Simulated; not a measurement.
# GaP (F-43m): modes against uniaxial strain along [110], part 2 of 3

Wanted: the shifts of the zone-centre modes of GaP (F-43m) with strain.

DFT PBE, scalar-relativistic, plane waves, PAW; PAW set soft_1.

So far, gap on the k-mesh (eV): step 2 (relaxation) 1.58; step 3 (tight relaxation) 1.58.

### Step 4. Zone-centre response at rest

The modes at rest are the reference of the series, and the response to a field gives the dielectric tensor and the Born charges.

Input file input.yaml:

```yaml
crystal:
  lattice:
    - [0.0, 2.7532599356, 2.7532599356]
    - [2.7532599356, 0.0, 2.7532599356]
    - [2.7532599356, 2.7532599356, 0.0]
  atoms:
    - { symbol: P, position: [0.75, 0.75, 0.75] }
    - { symbol: Ga, position: [0.0, 0.0, 0.0] }
kpoints:
  mp_grid: { grid: [12, 12, 12] }
hamiltonian:
  xc: pbe
  pseudopotentials: { kind: paw, paw: { folder: soft_1 } }
scf:
  occupations: { method: fixed }
output:
  eigenvalues: true
phonons:
  method: dfpt
  dielectric: true
  rigid_motions: translations
```

Started as:

```
$ dft run input.yaml --threads 4 --pin off --max-ram 10240MiB --backend cpu --events-out ev --progress --plain --runs-dir out
```

Numbers of over 12 decimals in the logs are rounded to 6 here.

What it wrote:

```text
[...]
Crystal: 2 atoms, lattice volume = 41.742 Å³
Basis set: ecut = 420 eV, 869 PW (Γ), exchange–correlation on 54×54×54 points (8 copies of the dense FFT grid, shifted against one another)
Bands: 13, of which v1, the nominal top of the filled ones, is band 9 counted from 1 (8 counted from 0)
Symmetry: 24 space group operations
k-points: 280 of 1728 (irreducible under 4 space group operations, time reversal used)
[...]
SCF iter   1: F=—  HF=-4539.704165 eV  |F-HF|=—  |Δ(HF+E_count)|=         —  Δρ=4.52e-2  dr2=6.80e-1  ethr=3.10e-3  ⟨swp⟩=5.0  Hψ=19636  notcnv=0  defer=522
[...]
SCF iter   8: F=-4539.564940 eV  HF=-4539.564940 eV  |F-HF|=3.46e-11  |Δ(HF+E_count)|=   2.25e-8  Δρ=2.38e-7  dr2=1.51e-11  ethr=1.00e-12  ⟨swp⟩=8.1  Hψ=29058  notcnv=0
SCF 1 converged in 8 iterations: F = -4539.564940 eV  dr2 = 1.51e-11
[...]
NSCF: frozen V_eff on 1 k-points
DFPT response loops at Γ: preconditioner auto → none (the input reference at scf.mixing.eps_inf says where Resta's filter doesn't serve); β = 0.50; Broyden in place of MSR1
── the response to a field inside a basis, on 12×12×12 k-points: an SCF that follows is theirs, and a resumed run solves both again ──
Bands: 10, of which v1, the nominal top of the filled ones, is band 9 counted from 1 (8 counted from 0)
k-points: 182 of 1728 (irreducible under 6 space group operations, time reversal used)
[...]
Eigensolver: Dense (182 Hₖ)
SCF iter   1: F=—  HF=-4539.564149 eV  |F-HF|=—  |Δ(HF+E_count)|=         —  Δρ=2.01e-4  dr2=6.57e-6  ethr=1.00e-1
[...]
SCF iter   4: F=-4539.564148 eV  HF=-4539.564148 eV  |F-HF|=7.00e-9  |Δ(HF+E_count)|=   7.72e-7  Δρ=5.84e-6  dr2=1.10e-8  ethr=3.43e-9
SCF 1 converged in 4 iterations: F = -4539.564148 eV  dr2 = 1.10e-8
[...]
WARN: field response: ε∞ stands inside a basis, on 12×12×12 points; the force constants stand on the 12×12×12 k-mesh, whose period is 12.45 times the interband length at k = (0.0000, 0.0000, 0.0000), direct gap 1.578 eV, under 14: take them and everything formed from them as unconverged, and compare with a denser kpoints.mp_grid
SCF converged after 8 iterations
Free energy (F): -4539.564940 eV
[...]
Internal energy: -4539.564940 eV  (E = F + TS)
E sigma→0 (E₀):  -4539.564940 eV
Fermi energy:    6.690324 eV
[...]
--- Band table (eV; the first three rows and the last of 280) ---
  k-point 0: bands = [... 5 lower, -5.5743, 6.6903, 6.6903, 6.6903, 8.2684, 10.5840, 10.5840, 10.5840]
  k-point 1: bands = [... 5 lower, -5.4873, 5.7805, 6.5856, 6.5856, 8.8024, 10.7467, 10.7467, 10.7569]
  k-point 2: bands = [... 5 lower, -5.2323, 4.3270, 6.3369, 6.3369, 8.9688, 11.1127, 11.1127, 11.6106]
  k-point 279: bands = [... 5 lower, -2.6672, 0.2760, 3.2593, 3.4170, 11.3850, 11.4205, 12.7038, 12.8426]
--- Phonons (Γ-DFPT): 2 representative perturbations + reference, on 280 of 1728 k-points (Σ response iterations 6) ---
  k mesh reduced under 4 symmetry operations, with k and −k counted as one. Each operation leaves every solved perturbation unchanged. A smaller set is not considered because the run solves the response to a homogeneous field
  ASR residual: 1.269e-4 → 0.000e0 eV/Å²; symmetrization residual: 4.397e-7 eV/Å²
  ASR residual per site (eV/Å²): 7.87e-5 1.27e-4
  Γ frequencies (cm⁻¹): 0.00 0.00 0.00 344.61 344.61 344.61
  ε∞ (high-frequency dielectric tensor):
       10.618982    -0.000000     0.000000
       -0.000000    10.618982     0.000000
        0.000000     0.000000    10.618982
  ε⁰ (static dielectric tensor: ions relaxed, cell fixed):
       12.851506    -0.000000    -0.000000
       -0.000000    12.851506    -0.000000
       -0.000000    -0.000000    12.851506
  ε⁰ − ε∞ (ionic part):
        2.232523    -0.000000    -0.000000
       -0.000000     2.232523    -0.000000
       -0.000000    -0.000000     2.232523
  softest optical mode at Γ: 344.61 cm⁻¹; the repairs (sum rule, projections) moved no ω² at Γ by more than (0.85 cm⁻¹)²
  Born effective charges Z* (e; rows j = field, columns β = displacement):
    site 0:
        -2.19621    0.00000    0.00000
        -0.00000   -2.19621   -0.00000
         0.00000   -0.00000   -2.19621
    site 1:
         2.19621   -0.00000   -0.00000
         0.00000    2.19621    0.00000
        -0.00000    0.00000    2.19621
  Z* charge neutrality: 3.326e-4 e pre-enforcement
  solved inside a basis spanned on kpoints, on 12×12×12 k-points, its susceptibility summed on 16×16×16: ε∞ is read to err by 3.2e-2, Z* by 1.4e-2 e (field_mesh: kpoints solves on kpoints); Z* is corrected for what the basis lacks
  optical modes at Γ without the LO–TO term, one row a degenerate level:
      ω (cm⁻¹)  modes    IR ((D/Å)²/amu)
        344.61      3            15.5660
  optical modes at Γ + LO–TO along q̂ = [1.0000, 0.0000, 0.0000]:
      ω (cm⁻¹)  modes    IR ((D/Å)²/amu)
        344.61      2            10.3773
        379.10      1             5.1887
  optical modes at Γ + LO–TO along q̂ = [0.0000, 1.0000, 0.0000]:
      ω (cm⁻¹)  modes    IR ((D/Å)²/amu)
        344.61      2            10.3773
        379.10      1             5.1887
  optical modes at Γ + LO–TO along q̂ = [0.0000, 0.0000, 1.0000]:
      ω (cm⁻¹)  modes    IR ((D/Å)²/amu)
        344.61      2            10.3773
        379.10      1             5.1887
```

Run time: 32 s. Hardware: 4 threads of Arm Neoverse V1, shared host; peak memory 0.82 GiB.

The column dr2 measures how far the density is from self-consistency, as an energy; F and HF (Harris–Foulkes) agree once it is small.

Numbers from this step:

- sum-rule residual before enforcement: 1.27e-4 eV/Å²
- miss of the charge sum rule: 3.33e-4 e
- estimated error of the dielectric tensor: 0.03191
- estimated error of the Born charges: 0.01382 e
- point group: -43m
- highest optical mode at the zone centre (no LO-TO term): 344.6 cm⁻¹
- lowest optical zone-centre mode: 344.6 cm⁻¹
- mean high-frequency dielectric constant: 10.62
- largest Born charge (third of the trace): -2.196 e
- mean static dielectric constant: 12.85
- top of the zone-centre spectrum with the field: 379.1 cm⁻¹

Without the LO-TO term. Patterns of degenerate modes are one choice out of their space. Modes at Γ, with each element's share of the kinetic energy:

| mode | frequency (cm⁻¹) | symmetry | P % | Ga % |
| --- | --- | --- | --- | --- |
| 1 | 0.0 | acoustic | 31 | 69 |
| 2 | 0.0 | acoustic | 31 | 69 |
| 3 | 0.0 | acoustic | 31 | 69 |
| 4 | 344.6 | T2 | 69 | 31 |
| 5 | 344.6 | T2 | 69 | 31 |
| 6 | 344.6 | T2 | 69 | 31 |

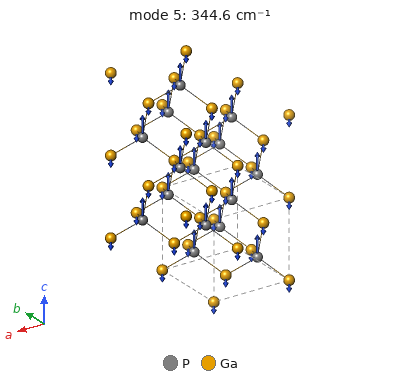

Displacement patterns of mode 5 at Γ; arrows are exaggerated. Bonds to atoms that aren't drawn are left out. 1×2×2 conventional cells are drawn. Some periodic images of atoms are drawn too.

Optical modes at the zone centre, without and with the macroscopic field of the longitudinal modes; each column is sorted by frequency, so a row need not hold one and the same mode. Modes with and without the field, by row:

```csv
rank among optical modes,no field (cm⁻¹),"q along (1, 0, 0) (cm⁻¹)"
1,344.6,344.6
2,344.6,344.6
3,344.6,379.1
```

Born charge (rows field, columns displacement) (e), principal values of the symmetric part by kind of site:

| atom | atoms with these values | low | middle | high | mean |
| --- | --- | --- | --- | --- | --- |
| P1 | 1 | -2.20 | -2.20 | -2.20 | -2.20 |
| Ga2 | 1 | 2.20 | 2.20 | 2.20 | 2.20 |

In full for P1:

```
-2.20  0.00  0.00
 0.00 -2.20  0.00
 0.00  0.00 -2.20
```

High-frequency dielectric tensor:

```
10.62  0.00  0.00
 0.00 10.62  0.00
 0.00  0.00 10.62
```

Static dielectric tensor (ions relaxed, fixed cell):

```
12.85  0.00  0.00
 0.00 12.85  0.00
 0.00  0.00 12.85
```

Transverse modes. Infrared lines, with heights relative to the strongest:

| position (cm⁻¹) | label | relative intensity |
| --- | --- | --- |
| 345 | T2 | 100 |

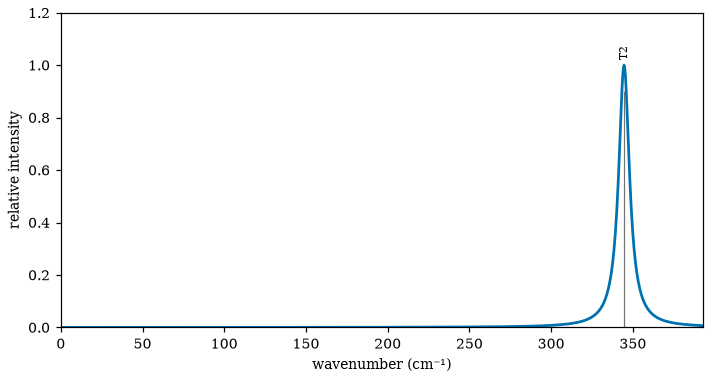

The infrared spectrum, broadened with Lorentzians of width 8 cm⁻¹; bars mark the lines.

Before it was imposed, the acoustic sum rule was missed by 1.3e-4 eV/Å² and the charge sum rule by 3.3e-4 e. Small misses are needed for a sound result but don't prove that mesh and cutoff are converged. The lowest optical mode is real, 345 cm⁻¹.

The log warns of the k mesh: “the force constants stand on the 12×12×12 k-mesh, whose period is 12.45 times the interband length at k = (0.0000, 0.0000, 0.0000), direct gap 1.578 eV, under 14: take them and everything formed from them as unconverged”. So the frequencies of this run count as unconverged too.

### Step 5. Relaxation of a member: uniaxial strain of +4 % along [110]

The cell takes a uniaxial strain of +4 % along [110]. The strained length and the angles are held, while the rest of the cell and the atoms relax.

input.yaml, the sections that differ from step 4:

```yaml
crystal:
  lattice:
    - [0.0555700799, 2.8078202532, 2.7188740753]
    - [2.8078202532, 0.0555700799, 2.7188740753]
    - [2.8633903332, 2.8633903332, 1.0e-10]
  atoms:
    - { symbol: P, position: [0.7518837942, 0.7518837942, 0.7481162058] }
    - { symbol: Ga, position: [-0.0018837942, -0.0018837942, 0.0018837942] }
  conventional_axes: [[0, 0, 1], [1, -1, 0], [1, 1, -1]]
output:
  forces: true
  stress: true
  eigenvalues: true
relax:
  adjacent_minimum: "off"
  f_tol: 0.001
  max_steps: 60
  cell: { stress_tol: 0.01, fix: [a, angles] }
# kpoints, hamiltonian, scf: as in step 4
# phonons: removed
```

What it wrote:

```text
[...]
Crystal: 2 atoms, lattice volume = 42.854 Å³
Basis set: ecut = 420 eV, 857 PW (Γ), exchange–correlation on 54×54×60 points (8 copies of the dense FFT grid, shifted against one another)
Bands: 13, of which v1, the nominal top of the filled ones, is band 9 counted from 1 (8 counted from 0)
Symmetry: 4 space group operations
[...]
k-points: 280 of 1728 (time reversal used)
[...]
--- Relaxed structure (4 steps of the walk, 4 accepted, 1 SCFs on fresh bases) ---
[...]
cell:  # Å, volume = 42.6663 Å³
    - [0.055661, 2.807730, 2.707169]
    - [2.807730, 0.055661, 2.707169]
    - [2.8633903332, 2.8633903332, 1.0265747275326515e-10]
  atoms:
    - { symbol: P, position: [0.752469, 0.752469, 0.747531] }
    - { symbol: Ga, position: [-0.00246868, -0.00246868, 0.00246868] }
[key lines of the parts left out:]
SCF converged after 6 iterations
Free energy (F): -4539.539644 eV
Fermi energy:    6.532376 eV
P = ⅓ Tr σ = -1.5824 GPa (-15.824 kbar)
```

The job ended after 21 s (4 threads; peak memory 0.51 GiB).

Relaxation path:

```csv
step,energy less that of the first step (eV),largest force component (eV/Å),pressure (GPa),volume (Å³)
1,0.0000,0.0502,-1.86,42.85
2,-0.0004,0.0156,-1.62,42.70
3,-0.0005,0.0012,-1.58,42.66
4,-0.0005,0.0001,-1.58,42.67
5*,-0.0004,0.0001,-1.58,42.67
```

Relaxation steps marked * repeat the geometry before them on a plane-wave basis chosen anew for their cell, so energy and pressure can jump there.

Forces are held to the 4 operations that the run works with; a distortion that breaks them can't arise in this run.

| conventional cell, symmetrised | before | after | change |
| --- | --- | --- | --- |
| a (Å) | 3.892 | 3.892 | -0.0 % |
| b (Å) | 4.049 | 4.049 | +0.0 % |
| c (Å) | 5.438 | 5.414 | -0.4 % |
| volume (Å³/atom) | 21.43 | 21.33 | -0.4 % |

Final coordinates:

```xyz
2
Lattice="0.0557 2.8077 2.7072 2.8077 0.0557 2.7072 2.8634 2.8634 0.0000" Properties=species:S:1:pos:R:3 pbc="T T T"
P     4.2951    4.2951    4.0741
Ga    0.0000    0.0000   -0.0134
```

Numbers from this step:

```
pressure          : -1.582 GPa
gap on the k-mesh : 1.179 eV
volume per atom   : 21.33 Å³
```

The largest force component left is 0.14 meV/Å.

### Step 6. Modes of this member: uniaxial strain of +4 % along [110]

The zone-centre modes follow for uniaxial strain of +4 % along [110].

input.yaml, the sections that differ from step 5:

```yaml
crystal:
  lattice:
    - [0.0556608257, 2.8077295074, 2.7071691892]
    - [2.8077295074, 0.0556608257, 2.7071691892]
    - [2.8633903332, 2.8633903332, 1.0e-10]
  atoms:
    - { symbol: P, position: [0.7524686781, 0.7524686781, 0.7475313219] }
    - { symbol: Ga, position: [-0.0024686781, -0.0024686781, 0.0024686781] }
output:
  eigenvalues: true
phonons:
  method: dfpt
# kpoints, hamiltonian, scf: as in step 5
# relax: removed
```

What it wrote:

```text
zone centre: on kpoints.mp_grid the ground state, and the responses unless they are solved on pairs of k-points, stand on 476 of the mesh's 1728 k-points, reduced under 2 symmetry operations, with k and −k counted as one. Each operation leaves every solved displacement unchanged or reverses it
[...]
Crystal: 2 atoms, lattice volume = 42.666 Å³
Basis set: ecut = 420 eV, 849 PW (Γ), exchange–correlation on 60×60×60 points (8 copies of the dense FFT grid, shifted against one another)
Bands: 13, of which v1, the nominal top of the filled ones, is band 9 counted from 1 (8 counted from 0)
Symmetry: 4 space group operations
k-points: 476 of 1728 (irreducible under 2 space group operations, time reversal used)
[...]
SCF iter   1: F=—  HF=-4539.675604 eV  |F-HF|=—  |Δ(HF+E_count)|=         —  Δρ=4.44e-2  dr2=6.70e-1  ethr=3.10e-3  ⟨swp⟩=5.0  Hψ=33204  notcnv=0  defer=932
[...]
SCF iter   9: F=-4539.539644 eV  HF=-4539.539644 eV  |F-HF|=4.55e-12  |Δ(HF+E_count)|=   2.81e-9  Δρ=2.09e-7  dr2=1.33e-11  ethr=1.00e-12  ⟨swp⟩=10.0  Hψ=46465  notcnv=0
SCF 1 converged in 9 iterations: F = -4539.539644 eV  dr2 = 1.33e-11
[...]
SCF converged after 9 iterations
Free energy (F): -4539.539644 eV
[...]
Internal energy: -4539.539644 eV  (E = F + TS)
E sigma→0 (E₀):  -4539.539644 eV
Fermi energy:    6.532375 eV
[...]
--- Band table (eV; the first three rows and the last of 476) ---
  k-point 0: bands = [... 5 lower, -5.6782, 6.2566, 6.4865, 6.5324, 7.7765, 10.1526, 10.3303, 10.5803]
  k-point 1: bands = [... 5 lower, -5.5965, 5.3964, 6.3721, 6.3831, 8.4034, 10.2920, 10.4904, 10.7229]
  k-point 2: bands = [... 5 lower, -5.3572, 3.9733, 6.1337, 6.1622, 8.7109, 10.6428, 11.0305, 11.2794]
  k-point 475: bands = [... 5 lower, -2.8604, 0.0694, 3.5675, 3.9876, 7.7661, 8.3538, 16.5177, 16.7120]
[...]
ASR residual: 1.678e-4 → 0.000e0 eV/Å²; symmetrization residual: 1.914e-6 eV/Å²
  ASR residual per site (eV/Å²): 8.77e-5 1.68e-4
  Γ frequencies (cm⁻¹): 0.00 0.00 0.00 323.77 334.98 344.16
  non-analytic LO–TO correction: not included (Born effective charges unavailable; polar crystals: no LO–TO splitting at Γ)
```

The job ended after 34 s (4 threads; peak memory 1 GiB).

This step gave:

| Property | Result |
| --- | --- |
| sum-rule residual before enforcement | 1.68e-4 eV/Å² |
| point group | mm2 |
| highest optical mode at the zone centre (no LO-TO term) | 344.2 cm⁻¹ |
| lowest optical zone-centre mode | 323.8 cm⁻¹ |

Without the LO-TO term. Patterns of degenerate modes are one choice out of their space. The modes at Γ (shares of kinetic energy by element, %):

```csv
mode,frequency (cm⁻¹),symmetry,P %,Ga %
1,0.0,acoustic,31,69
2,0.0,acoustic,31,69
3,0.0,acoustic,31,69
4,323.8,B2,69,31
5,335.0,A1,69,31
6,344.2,B1,69,31
```

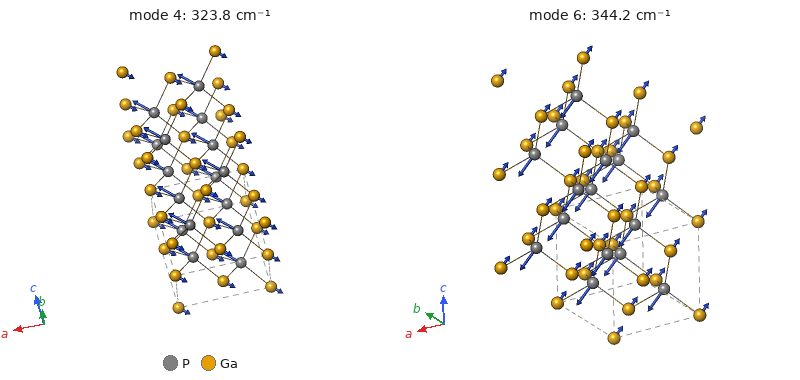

Displacement patterns of modes 4 and 6 at Γ; arrows are exaggerated. Bonds to atoms that aren't drawn are left out. 1×2×2 conventional cells are drawn. Some periodic images of atoms are drawn too.

Without the LO-TO term the lowest optical mode is real, 324 cm⁻¹, and the highest lies at 344.2 cm⁻¹.

### Step 7. Relaxation of a member: uniaxial strain of -4 % along [110]

The cell takes a uniaxial strain of -4 % along [110]. The strained length and the angles are held, while the rest of the cell and the atoms relax.

input.yaml, the sections that differ from step 6:

```yaml
crystal:
  lattice:
    - [-0.0560939003, 2.6992234384, 2.7868600293]
    - [2.6992234384, -0.0560939003, 2.7868600293]
    - [2.643129538, 2.643129538, 0.0]
  atoms:
    - { symbol: P, position: [0.7479127306, 0.7479127306, 0.7520872694] }
    - { symbol: Ga, position: [0.0020872694, 0.0020872694, -0.0020872694] }
  conventional_axes: [[0, 0, 1], [1, -1, 0], [1, 1, -1]]
output:
  forces: true
  stress: true
  eigenvalues: true
relax:
  adjacent_minimum: "off"
  f_tol: 0.001
  max_steps: 60
  cell: { stress_tol: 0.01, fix: [a, angles] }
# kpoints, hamiltonian, scf: as in step 6
# phonons: removed
```

What it wrote:

```text
[...]
Crystal: 2 atoms, lattice volume = 40.592 Å³
Basis set: ecut = 420 eV, 809 PW (Γ), exchange–correlation on 54×54×50 points (8 copies of the dense FFT grid, shifted against one another)
Bands: 13, of which v1, the nominal top of the filled ones, is band 9 counted from 1 (8 counted from 0)
Symmetry: 4 space group operations
[...]
k-points: 280 of 1728 (time reversal used)
[...]
--- Relaxed structure (3 steps of the walk, 3 accepted, 1 SCFs on fresh bases) ---
[...]
cell:  # Å, volume = 40.7621 Å³
    - [-0.056484, 2.699614, 2.797778]
    - [2.699614, -0.056484, 2.797778]
    - [2.643129538, 2.643129538, -4.742129454241934e-11]
  atoms:
    - { symbol: P, position: [0.747170, 0.747170, 0.752830] }
    - { symbol: Ga, position: [0.00283023, 0.00283023, -0.00283023] }
[key lines of the parts left out:]
SCF converged after 7 iterations
Free energy (F): -4539.535420 eV
Fermi energy:    7.239707 eV
P = ⅓ Tr σ = 1.9211 GPa (19.211 kbar)
```

Run time: 17 s. Hardware: 4 threads; peak memory 0.49 GiB.

Step by step:

| step | energy less that of the first step (eV) | largest force component (eV/Å) | pressure (GPa) | volume (Å³) |
| --- | --- | --- | --- | --- |
| 1 | 0.0000 | 0.0874 | 2.32 | 40.59 |
| 2 | -0.0006 | 0.0364 | 2.01 | 40.73 |
| 3 | -0.0006 | 0.0007 | 1.92 | 40.76 |
| 4* | -0.0007 | 0.0008 | 1.92 | 40.76 |

Relaxation steps marked * repeat the geometry before them on a plane-wave basis chosen anew for their cell, so energy and pressure can jump there.

Forces are held to the 4 operations that the run works with; a distortion that breaks them can't arise in this run.

| conventional cell, symmetrised | before | after | change |
| --- | --- | --- | --- |
| a (Å) | 3.738 | 3.738 | -0.0 % |
| b (Å) | 3.897 | 3.898 | +0.0 % |
| c (Å) | 5.574 | 5.596 | +0.4 % |
| volume (Å³/atom) | 20.30 | 20.38 | +0.4 % |

The relaxed structure:

```xyz
2
Lattice="-0.0565 2.6996 2.7978 2.6996 -0.0565 2.7978 2.6431 2.6431 0.0000" Properties=species:S:1:pos:R:3 pbc="T T T"
P     3.9647    3.9647    4.1808
Ga    0.0000    0.0000    0.0158
```

Numbers from this step:

- pressure: 1.921 GPa
- gap on the k-mesh: 1.189 eV
- volume per atom: 20.38 Å³

The largest force component left is 0.78 meV/Å.

(Continued in part 3 of 3.)

[Logs are printed without paths, hosts, clocks, repeated set-up lines and the standing remarks that a program may print on its own settings, such as how far it seeks lower states.]

[Hosts, paths, dates, database ids (printed as entryN), source tags and the programs' standing remarks are cut or masked in the printed files.]
